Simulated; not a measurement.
# Relaxation around Pt on the Al site in Al₂O₃

Pt on the Al site in Al₂O₃, a crystal with space group R3̄c: charge state −1, in a supercell of 80 atoms whose total spin moment was set to 2 μB. The atoms were relaxed with PBEsol.

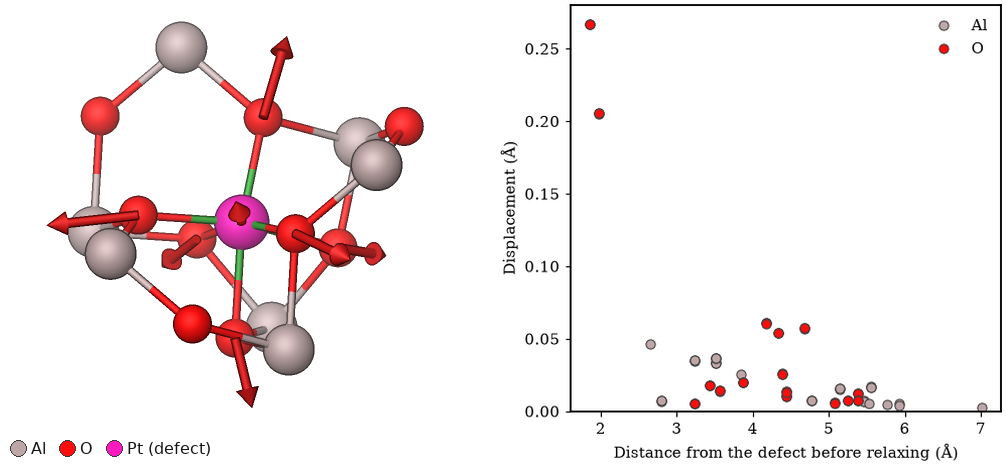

Left: the surroundings of the defect before relaxing, with arrows 6 times as long as the displacements. Right: how far each other atom moves.

The nearest neighbours of the Pt atom are six O. Their distance from it grows from 1.92 to 2.16 Å on average. The largest displacement of another atom is 0.27 Å; beyond 4.8 Å, half the shortest distance between a defect and its periodic image, no atom moves by more than 0.02 Å.

Measured cost: 1.9 min on 4 threads of Arm Neoverse V1, shared host (relaxation of atoms, PBEsol, spin-polarised, Al31PtO48, 80 atoms, charge -1, k-mesh 1×1×1, cutoff 420 eV).
